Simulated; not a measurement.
# P₂HF (singlet): PBE, r2SCAN, PBE0, B3LYP, wB97M-V, HSE06, B2PLYP, RKS PBE0, RPA-PBE over displaced geometries, cc-pVDZ

How well do these functionals follow the top wave-function level for P₂HF (singlet) over displaced geometries?

The runs use an electronic-structure code, Gaussian basis; cc-pVDZ, all electrons in the functionals, frozen cores in the correlation of double hybrids and RPA.

To be run: PBE, r2SCAN, PBE0, B3LYP, wB97M-V, HSE06, B2PLYP, RKS PBE0, RPA-PBE, at charge 0, singlet; displaced geometry v1; displaced geometry v2 (not every functional at every point).

16 further runs of the same task are left out: 6 for a known fault of the program, 2 that didn't finish, 8 set aside as unsound or not needed.

## 1. The geometry

The geometry is a PBE0/def2-TZVP stationary point (not a proven minimum).

4 atoms, charge 0, spin multiplicity 1.

Atoms are counted from 1 here; the program's logs count them from 0.

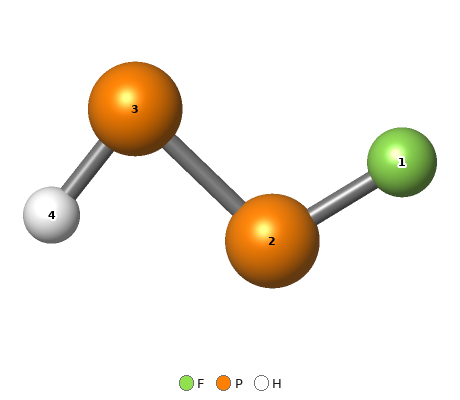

The structure; fluorine green, phosphorus orange, hydrogen white; atoms are numbered from 1 in the order of the file.

No dispersion term is added; wB97M-V holds VV10 nonlocal correlation. B3LYP takes the VWN-RPA correlation. HSE06 is the plane-wave form.

The geometry shown and the zero of energy belong to the point charge 0, singlet. The yardstick, UCCSD(T), and other wave-function levels (R restricted, U unrestricted, valence and pair active spaces) come from earlier runs.

## 2. PBE, charge 0, singlet

in.yaml

```yaml
crystal:
  periodic: [false, false, false]
  atoms:
    - {symbol: F, position_ang: [0.000000, -0.589763, 1.517276]}
    - {symbol: P, position_ang: [0.000000, 0.613588, 0.461526]}
    - {symbol: P, position_ang: [0.000000, -0.285990, -1.332319]}
    - {symbol: H, position_ang: [0.000000, 1.049295, -1.839497]}
basis:
  gaussian: {orbitals: cc-pVDZ}
magnetization: {spin_polarized: true, initial_magnetization: 0}
hamiltonian: {xc: {name: PBE}}
output: {orbitals: {seedname: orbitals}}
```

Run with:

```sh
dft run in.yaml --threads 1 --pin off --events-out ev --progress --plain --max-ram 2393MiB
```

Standard output (excerpt; [...] marks lines left out):

```text
Functional definition: PBE
  name "PBE"
  cite "Perdew, Burke & Ernzerhof, Phys. Rev. Lett. 77, 3865 (1996) doi:10.1103/PhysRevLett.77.3865"
  parent pbe
[...]
718 factors; their error is unknown
[...]
mean field -21299.47758340 eV, -782.7413638854 hartree, gradient 3.0e-5 eV, S^2 0.000000; 0 other end points of the search recorded, 0 dependent functions left out
reference -21299.47760697 eV, -782.7413647516 hartree; 20, 20 occupied and 35, 35 virtual orbitals, 718 factors
Total energy: -21299.47760697 eV, -782.7413647516 hartree
```

Run time: 4.5 s. Hardware: 1 thread of Intel Xeon at 2.50GHz, shared host.

From the report: ⟨S²⟩ of the determinant 0.000 (pure singlet: 0.00).

## 3. PBE, displaced geometry v1

in.yaml

```yaml
crystal:
  periodic: [false, false, false]
  atoms:
    - {symbol: F, position_ang: [-0.016813, -0.599735, 1.542107]}
    - {symbol: P, position_ang: [-0.017647, 0.587473, 0.475204]}
    - {symbol: P, position_ang: [0.030317, -0.252795, -1.361255]}
    - {symbol: H, position_ang: [-0.072459, 1.019676, -1.838630]}
basis:
  gaussian: {orbitals: cc-pVDZ}
magnetization: {spin_polarized: true, initial_magnetization: 0}
hamiltonian: {xc: {name: PBE}}
output: {orbitals: {seedname: orbitals}}
```

Launched as before.

Standard output (excerpt; [...] marks lines left out):

```text
Functional definition: PBE
  name "PBE"
  cite "Perdew, Burke & Ernzerhof, Phys. Rev. Lett. 77, 3865 (1996) doi:10.1103/PhysRevLett.77.3865"
  parent pbe
[...]
718 factors; their error is unknown
[...]
mean field -21299.38558868 eV, -782.7379831418 hartree, gradient 6.1e-5 eV, S^2 0.000000; 0 other end points of the search recorded, 0 dependent functions left out
reference -21299.38561217 eV, -782.7379840053 hartree; 20, 20 occupied and 35, 35 virtual orbitals, 718 factors
Total energy: -21299.38561217 eV, -782.7379840053 hartree
```

Run time: 2.9 s. Hardware: 1 thread of Intel Xeon at 2.50GHz, shared host.

From the report: ⟨S²⟩ of the determinant 0.000 (pure singlet: 0.00).

From charge 0, singlet: +92.0 meV.

## 4. PBE, displaced geometry v2

in.yaml

```yaml
crystal:
  periodic: [false, false, false]
  atoms:
    - {symbol: F, position_ang: [0.095731, -0.582863, 1.511338]}
    - {symbol: P, position_ang: [-0.069143, 0.628862, 0.467182]}
    - {symbol: P, position_ang: [0.007477, -0.303140, -1.334843]}
    - {symbol: H, position_ang: [0.090586, 0.976875, -1.823807]}
basis:
  gaussian: {orbitals: cc-pVDZ}
magnetization: {spin_polarized: true, initial_magnetization: 0}
hamiltonian: {xc: {name: PBE}}
output: {orbitals: {seedname: orbitals}}
```

Launched as before.

Standard output (excerpt; [...] marks lines left out):

```text
Functional definition: PBE
  name "PBE"
  cite "Perdew, Burke & Ernzerhof, Phys. Rev. Lett. 77, 3865 (1996) doi:10.1103/PhysRevLett.77.3865"
  parent pbe
[...]
718 factors; their error is unknown
[...]
mean field -21299.41193716 eV, -782.7389514308 hartree, gradient 1.2e-5 eV, S^2 0.000000; 0 other end points of the search recorded, 0 dependent functions left out
reference -21299.41196100 eV, -782.7389523066 hartree; 20, 20 occupied and 35, 35 virtual orbitals, 718 factors
Total energy: -21299.41196100 eV, -782.7389523066 hartree
```

Run time: 4.3 s. Hardware: 1 thread of Intel Xeon at 2.50GHz, shared host.

From the report: ⟨S²⟩ of the determinant 0.000 (pure singlet: 0.00).

From charge 0, singlet: +65.6 meV.

## 5. r2SCAN, charge 0, singlet

in.yaml

```yaml
crystal:
  periodic: [false, false, false]
  atoms:
    - {symbol: F, position_ang: [0.000000, -0.589763, 1.517276]}
    - {symbol: P, position_ang: [0.000000, 0.613588, 0.461526]}
    - {symbol: P, position_ang: [0.000000, -0.285990, -1.332319]}
    - {symbol: H, position_ang: [0.000000, 1.049295, -1.839497]}
basis:
  gaussian: {orbitals: cc-pVDZ}
magnetization: {spin_polarized: true, initial_magnetization: 0}
hamiltonian: {xc: {name: r2SCAN}}
```

The command is unchanged.

Standard output (excerpt; [...] marks lines left out):

```text
Functional definition: r2SCAN
  name "r2SCAN"
  cite "Furness, Kaplan, Ning, Perdew & Sun, J. Phys. Chem. Lett. 11, 8208 (2020) doi:10.1021/acs.jpclett.0c02405"
  cite "Furness, Kaplan, Ning, Perdew & Sun, J. Phys. Chem. Lett. 11, 9248 (2020) doi:10.1021/acs.jpclett.0c03077"
  parent r2scan
[...]
718 factors; their error is unknown
[...]
mean field -21307.99035208 eV, -783.0542023644 hartree, gradient 1.5e-5 eV, S^2 0.000000; 1 other end points of the search recorded, 0 dependent functions left out
reference -21307.99035897 eV, -783.0542026176 hartree; 20, 20 occupied and 35, 35 virtual orbitals, 718 factors
Total energy: -21307.99035897 eV, -783.0542026176 hartree
```

Wall time 11 s (1 thread of Intel Xeon at 2.50GHz, shared host).

From the report: ⟨S²⟩ of the determinant 0.000 (pure singlet: 0.00).

## 6. r2SCAN, displaced geometry v1

in.yaml

```yaml
crystal:
  periodic: [false, false, false]
  atoms:
    - {symbol: F, position_ang: [-0.016813, -0.599735, 1.542107]}
    - {symbol: P, position_ang: [-0.017647, 0.587473, 0.475204]}
    - {symbol: P, position_ang: [0.030317, -0.252795, -1.361255]}
    - {symbol: H, position_ang: [-0.072459, 1.019676, -1.838630]}
basis:
  gaussian: {orbitals: cc-pVDZ}
magnetization: {spin_polarized: true, initial_magnetization: 0}
hamiltonian: {xc: {name: r2SCAN}}
```

Same command.

Standard output (excerpt; [...] marks lines left out):

```text
Functional definition: r2SCAN
  name "r2SCAN"
  cite "Furness, Kaplan, Ning, Perdew & Sun, J. Phys. Chem. Lett. 11, 8208 (2020) doi:10.1021/acs.jpclett.0c02405"
  cite "Furness, Kaplan, Ning, Perdew & Sun, J. Phys. Chem. Lett. 11, 9248 (2020) doi:10.1021/acs.jpclett.0c03077"
  parent r2scan
[...]
718 factors; their error is unknown
[...]
mean field -21307.90756069 eV, -783.0511598368 hartree, gradient 1.7e-5 eV, S^2 0.000000; 1 other end points of the search recorded, 0 dependent functions left out
reference -21307.90756755 eV, -783.0511600889 hartree; 20, 20 occupied and 35, 35 virtual orbitals, 718 factors
Total energy: -21307.90756755 eV, -783.0511600889 hartree
```

Wall time 7 s (1 thread of Intel Xeon at 2.50GHz, shared host).

From the report: ⟨S²⟩ of the determinant 0.000 (pure singlet: 0.00).

From charge 0, singlet: +82.8 meV.

## 7. r2SCAN, displaced geometry v2

in.yaml

```yaml
crystal:
  periodic: [false, false, false]
  atoms:
    - {symbol: F, position_ang: [0.095731, -0.582863, 1.511338]}
    - {symbol: P, position_ang: [-0.069143, 0.628862, 0.467182]}
    - {symbol: P, position_ang: [0.007477, -0.303140, -1.334843]}
    - {symbol: H, position_ang: [0.090586, 0.976875, -1.823807]}
basis:
  gaussian: {orbitals: cc-pVDZ}
magnetization: {spin_polarized: true, initial_magnetization: 0}
hamiltonian: {xc: {name: r2SCAN}}
```

Same command.

Standard output (excerpt; [...] marks lines left out):

```text
Functional definition: r2SCAN
  name "r2SCAN"
  cite "Furness, Kaplan, Ning, Perdew & Sun, J. Phys. Chem. Lett. 11, 8208 (2020) doi:10.1021/acs.jpclett.0c02405"
  cite "Furness, Kaplan, Ning, Perdew & Sun, J. Phys. Chem. Lett. 11, 9248 (2020) doi:10.1021/acs.jpclett.0c03077"
  parent r2scan
[...]
718 factors; their error is unknown
[...]
mean field -21307.92436950 eV, -783.0517775493 hartree, gradient 2.8e-5 eV, S^2 0.000000; 1 other end points of the search recorded, 0 dependent functions left out
reference -21307.92437638 eV, -783.0517778019 hartree; 20, 20 occupied and 35, 35 virtual orbitals, 718 factors
Total energy: -21307.92437638 eV, -783.0517778019 hartree
```

It took 8 s on 1 thread of Intel Xeon at 2.50GHz, shared host.

From the report: ⟨S²⟩ of the determinant 0.000 (pure singlet: 0.00).

From charge 0, singlet: +66.0 meV.

## 8. PBE0, charge 0, singlet

in.yaml

```yaml
crystal:
  periodic: [false, false, false]
  atoms:
    - {symbol: F, position_ang: [0.000000, -0.589763, 1.517276]}
    - {symbol: P, position_ang: [0.000000, 0.613588, 0.461526]}
    - {symbol: P, position_ang: [0.000000, -0.285990, -1.332319]}
    - {symbol: H, position_ang: [0.000000, 1.049295, -1.839497]}
basis:
  gaussian: {orbitals: cc-pVDZ}
magnetization: {spin_polarized: true, initial_magnetization: 0}
hamiltonian: {xc: {name: PBE0}}
output: {orbitals: {seedname: orbitals}}
```

Same command.

Standard output (excerpt; [...] marks lines left out):

```text
Functional definition: PBE0
  name "PBE0"
  cite "Adamo & Barone, J. Chem. Phys. 110, 6158 (1999) doi:10.1063/1.478522"
  cite "Perdew, Burke & Ernzerhof, Phys. Rev. Lett. 77, 3865 (1996) doi:10.1103/PhysRevLett.77.3865"
  parent pbe
[...]
559 factors; integrals over basis functions are off by at most 1.4e-3 eV
[...]
mean field -21300.89858074 eV, -782.7935845744 hartree, gradient 1.3e-5 eV, S^2 0.000000; 1 other end points of the search recorded, 0 dependent functions left out
reference -21300.89859842 eV, -782.7935852243 hartree; 20, 20 occupied and 35, 35 virtual orbitals, 559 factors
Total energy: -21300.89859842 eV, -782.7935852243 hartree
```

Wall time 7 s (1 thread of Intel Xeon at 2.50GHz, shared host).

From the report: ⟨S²⟩ of the determinant 0.000 (pure singlet: 0.00).

## 9. PBE0, displaced geometry v1

in.yaml

```yaml
crystal:
  periodic: [false, false, false]
  atoms:
    - {symbol: F, position_ang: [-0.016813, -0.599735, 1.542107]}
    - {symbol: P, position_ang: [-0.017647, 0.587473, 0.475204]}
    - {symbol: P, position_ang: [0.030317, -0.252795, -1.361255]}
    - {symbol: H, position_ang: [-0.072459, 1.019676, -1.838630]}
basis:
  gaussian: {orbitals: cc-pVDZ}
magnetization: {spin_polarized: true, initial_magnetization: 0}
hamiltonian: {xc: {name: PBE0}}
output: {orbitals: {seedname: orbitals}}
```

Same command.

Standard output (excerpt; [...] marks lines left out):

```text
Functional definition: PBE0
  name "PBE0"
  cite "Adamo & Barone, J. Chem. Phys. 110, 6158 (1999) doi:10.1063/1.478522"
  cite "Perdew, Burke & Ernzerhof, Phys. Rev. Lett. 77, 3865 (1996) doi:10.1103/PhysRevLett.77.3865"
  parent pbe
[...]
558 factors; integrals over basis functions are off by at most 9.3e-4 eV
[...]
mean field -21300.81415991 eV, -782.7904821664 hartree, gradient 1.3e-5 eV, S^2 0.000000; 1 other end points of the search recorded, 0 dependent functions left out
reference -21300.81417754 eV, -782.7904828140 hartree; 20, 20 occupied and 35, 35 virtual orbitals, 558 factors
Total energy: -21300.81417754 eV, -782.7904828140 hartree
```

Run time: 5 s. Hardware: 1 thread of Intel Xeon at 2.50GHz, shared host.

From the report: ⟨S²⟩ of the determinant 0.000 (pure singlet: 0.00).

From charge 0, singlet: +84.4 meV.

## 10. PBE0, displaced geometry v2

in.yaml

```yaml
crystal:
  periodic: [false, false, false]
  atoms:
    - {symbol: F, position_ang: [0.095731, -0.582863, 1.511338]}
    - {symbol: P, position_ang: [-0.069143, 0.628862, 0.467182]}
    - {symbol: P, position_ang: [0.007477, -0.303140, -1.334843]}
    - {symbol: H, position_ang: [0.090586, 0.976875, -1.823807]}
basis:
  gaussian: {orbitals: cc-pVDZ}
magnetization: {spin_polarized: true, initial_magnetization: 0}
hamiltonian: {xc: {name: PBE0}}
output: {orbitals: {seedname: orbitals}}
```

Same command.

Standard output (excerpt; [...] marks lines left out):

```text
Functional definition: PBE0
  name "PBE0"
  cite "Adamo & Barone, J. Chem. Phys. 110, 6158 (1999) doi:10.1063/1.478522"
  cite "Perdew, Burke & Ernzerhof, Phys. Rev. Lett. 77, 3865 (1996) doi:10.1103/PhysRevLett.77.3865"
  parent pbe
[...]
560 factors; integrals over basis functions are off by at most 9.4e-4 eV
[...]
mean field -21300.82504319 eV, -782.7908821196 hartree, gradient 2.5e-5 eV, S^2 0.000000; 1 other end points of the search recorded, 0 dependent functions left out
reference -21300.82506108 eV, -782.7908827768 hartree; 20, 20 occupied and 35, 35 virtual orbitals, 560 factors
Total energy: -21300.82506108 eV, -782.7908827768 hartree
```

It took 7 s on 1 thread of Intel Xeon at 2.50GHz, shared host.

From the report: ⟨S²⟩ of the determinant 0.000 (pure singlet: 0.00).

From charge 0, singlet: +73.5 meV.

## 11. B3LYP, charge 0, singlet

in.yaml

```yaml
crystal:
  periodic: [false, false, false]
  atoms:
    - {symbol: F, position_ang: [0.000000, -0.589763, 1.517276]}
    - {symbol: P, position_ang: [0.000000, 0.613588, 0.461526]}
    - {symbol: P, position_ang: [0.000000, -0.285990, -1.332319]}
    - {symbol: H, position_ang: [0.000000, 1.049295, -1.839497]}
basis:
  gaussian: {orbitals: cc-pVDZ}
magnetization: {spin_polarized: true, initial_magnetization: 0}
hamiltonian: {xc: {name: B3LYP}}
```

Same command.

Standard output (excerpt; [...] marks lines left out):

```text
Functional definition: B3LYP
  name "B3LYP"
  cite "Stephens, Devlin, Chabalowski & Frisch, J. Phys. Chem. 98, 11623 (1994) doi:10.1021/j100096a001"
  cite "Becke, Phys. Rev. A 38, 3098 (1988) doi:10.1103/PhysRevA.38.3098"
  cite "Lee, Yang & Parr, Phys. Rev. B 37, 785 (1988) doi:10.1103/PhysRevB.37.785"
  cite "Vosko, Wilk & Nusair, Can. J. Phys. 58, 1200 (1980) doi:10.1139/p80-159"
[...]
559 factors; integrals over basis functions are off by at most 1.4e-3 eV
[...]
mean field -21311.43752022 eV, -783.1808834569 hartree, gradient 1.3e-5 eV, S^2 0.000000; 1 other end points of the search recorded, 0 dependent functions left out
reference -21311.43770609 eV, -783.1808902877 hartree; 20, 20 occupied and 35, 35 virtual orbitals, 559 factors
Total energy: -21311.43770609 eV, -783.1808902877 hartree
```

Wall time 6 s (1 thread of Intel Xeon at 2.50GHz, shared host).

From the report: ⟨S²⟩ of the determinant 0.000 (pure singlet: 0.00).

## 12. B3LYP, displaced geometry v1

in.yaml

```yaml
crystal:
  periodic: [false, false, false]
  atoms:
    - {symbol: F, position_ang: [-0.016813, -0.599735, 1.542107]}
    - {symbol: P, position_ang: [-0.017647, 0.587473, 0.475204]}
    - {symbol: P, position_ang: [0.030317, -0.252795, -1.361255]}
    - {symbol: H, position_ang: [-0.072459, 1.019676, -1.838630]}
basis:
  gaussian: {orbitals: cc-pVDZ}
magnetization: {spin_polarized: true, initial_magnetization: 0}
hamiltonian: {xc: {name: B3LYP}}
```

Launched as before.

Standard output (excerpt; [...] marks lines left out):

```text
Functional definition: B3LYP
  name "B3LYP"
  cite "Stephens, Devlin, Chabalowski & Frisch, J. Phys. Chem. 98, 11623 (1994) doi:10.1021/j100096a001"
  cite "Becke, Phys. Rev. A 38, 3098 (1988) doi:10.1103/PhysRevA.38.3098"
  cite "Lee, Yang & Parr, Phys. Rev. B 37, 785 (1988) doi:10.1103/PhysRevB.37.785"
  cite "Vosko, Wilk & Nusair, Can. J. Phys. 58, 1200 (1980) doi:10.1139/p80-159"
[...]
558 factors; integrals over basis functions are off by at most 9.3e-4 eV
[...]
mean field -21311.35977205 eV, -783.1780262643 hartree, gradient 4.4e-5 eV, S^2 0.000000; 1 other end points of the search recorded, 0 dependent functions left out
reference -21311.35995693 eV, -783.1780330586 hartree; 20, 20 occupied and 35, 35 virtual orbitals, 558 factors
Total energy: -21311.35995693 eV, -783.1780330586 hartree
```

It took 4.6 s on 1 thread of Intel Xeon at 2.50GHz, shared host.

From the report: ⟨S²⟩ of the determinant 0.000 (pure singlet: 0.00).

From charge 0, singlet: +77.7 meV.

## 13. B3LYP, displaced geometry v2

in.yaml

```yaml
crystal:
  periodic: [false, false, false]
  atoms:
    - {symbol: F, position_ang: [0.095731, -0.582863, 1.511338]}
    - {symbol: P, position_ang: [-0.069143, 0.628862, 0.467182]}
    - {symbol: P, position_ang: [0.007477, -0.303140, -1.334843]}
    - {symbol: H, position_ang: [0.090586, 0.976875, -1.823807]}
basis:
  gaussian: {orbitals: cc-pVDZ}
magnetization: {spin_polarized: true, initial_magnetization: 0}
hamiltonian: {xc: {name: B3LYP}}
```

Same command.

Standard output (excerpt; [...] marks lines left out):

```text
Functional definition: B3LYP
  name "B3LYP"
  cite "Stephens, Devlin, Chabalowski & Frisch, J. Phys. Chem. 98, 11623 (1994) doi:10.1021/j100096a001"
  cite "Becke, Phys. Rev. A 38, 3098 (1988) doi:10.1103/PhysRevA.38.3098"
  cite "Lee, Yang & Parr, Phys. Rev. B 37, 785 (1988) doi:10.1103/PhysRevB.37.785"
  cite "Vosko, Wilk & Nusair, Can. J. Phys. 58, 1200 (1980) doi:10.1139/p80-159"
[...]
560 factors; integrals over basis functions are off by at most 9.4e-4 eV
[...]
mean field -21311.37319570 eV, -783.1785195744 hartree, gradient 8.3e-6 eV, S^2 0.000000; 1 other end points of the search recorded, 0 dependent functions left out
reference -21311.37338340 eV, -783.1785264723 hartree; 20, 20 occupied and 35, 35 virtual orbitals, 560 factors
Total energy: -21311.37338340 eV, -783.1785264723 hartree
```

It took 6.5 s on 1 thread of Intel Xeon at 2.50GHz, shared host.

From the report: ⟨S²⟩ of the determinant 0.000 (pure singlet: 0.00).

From charge 0, singlet: +64.3 meV.

## 14. wB97M-V, charge 0, singlet

in.yaml

```yaml
crystal:
  periodic: [false, false, false]
  atoms:
    - {symbol: F, position_ang: [0.000000, -0.589763, 1.517276]}
    - {symbol: P, position_ang: [0.000000, 0.613588, 0.461526]}
    - {symbol: P, position_ang: [0.000000, -0.285990, -1.332319]}
    - {symbol: H, position_ang: [0.000000, 1.049295, -1.839497]}
basis:
  gaussian: {orbitals: cc-pVDZ}
magnetization: {spin_polarized: true, initial_magnetization: 0}
hamiltonian: {xc: {name: wB97M-V}}
output: {orbitals: {seedname: orbitals}}
```

Same command.

Standard output (excerpt; [...] marks lines left out):

```text
Functional definition: wB97M-V
  name "wB97M-V"
  cite "Mardirossian & Head-Gordon, J. Chem. Phys. 144, 214110 (2016) doi:10.1063/1.4952647"
  cite "Becke, J. Chem. Phys. 107, 8554 (1997) doi:10.1063/1.475007"
  cite "Vydrov & Van Voorhis, J. Chem. Phys. 133, 244103 (2010) doi:10.1063/1.3521275"
  # Of w^i u^j: cxij and so on, Table III.
[...]
  gx(w, u) = 1 - cx + cx01*u + cx10*w
[...]
559 factors; integrals over basis functions are off by at most 1.4e-3 eV
145 factors; integrals over basis functions are off by at most 7.5e-6 eV
[...]
mean field -21308.79292817 eV, -783.0836964915 hartree, gradient 2.1e-5 eV, S^2 0.000000; 1 other end points of the search recorded, 0 dependent functions left out
reference -21308.79295614 eV, -783.0836975193 hartree; 20, 20 occupied and 35, 35 virtual orbitals, 559 factors
Total energy: -21308.79295614 eV, -783.0836975193 hartree
```

It took 16 s on 1 thread of Intel Xeon at 2.50GHz, shared host.

From the report: ⟨S²⟩ of the determinant 0.000 (pure singlet: 0.00).

## 15. wB97M-V, displaced geometry v1

in.yaml

```yaml
crystal:
  periodic: [false, false, false]
  atoms:
    - {symbol: F, position_ang: [-0.016813, -0.599735, 1.542107]}
    - {symbol: P, position_ang: [-0.017647, 0.587473, 0.475204]}
    - {symbol: P, position_ang: [0.030317, -0.252795, -1.361255]}
    - {symbol: H, position_ang: [-0.072459, 1.019676, -1.838630]}
basis:
  gaussian: {orbitals: cc-pVDZ}
magnetization: {spin_polarized: true, initial_magnetization: 0}
hamiltonian: {xc: {name: wB97M-V}}
output: {orbitals: {seedname: orbitals}}
```

Launched as before.

Standard output (excerpt; [...] marks lines left out):

```text
Functional definition: wB97M-V
  name "wB97M-V"
  cite "Mardirossian & Head-Gordon, J. Chem. Phys. 144, 214110 (2016) doi:10.1063/1.4952647"
  cite "Becke, J. Chem. Phys. 107, 8554 (1997) doi:10.1063/1.475007"
  cite "Vydrov & Van Voorhis, J. Chem. Phys. 133, 244103 (2010) doi:10.1063/1.3521275"
  # Of w^i u^j: cxij and so on, Table III.
[...]
  gx(w, u) = 1 - cx + cx01*u + cx10*w
[...]
558 factors; integrals over basis functions are off by at most 9.3e-4 eV
146 factors; integrals over basis functions are off by at most 7.4e-6 eV
[...]
mean field -21308.70808970 eV, -783.0805787355 hartree, gradient 2.9e-5 eV, S^2 0.000000; 1 other end points of the search recorded, 0 dependent functions left out
reference -21308.70811758 eV, -783.0805797599 hartree; 20, 20 occupied and 35, 35 virtual orbitals, 558 factors
Total energy: -21308.70811758 eV, -783.0805797599 hartree
```

It took 15 s on 1 thread of Intel Xeon at 2.50GHz, shared host.

From the report: ⟨S²⟩ of the determinant 0.000 (pure singlet: 0.00).

From charge 0, singlet: +84.8 meV.

[end of part 1 of 2]
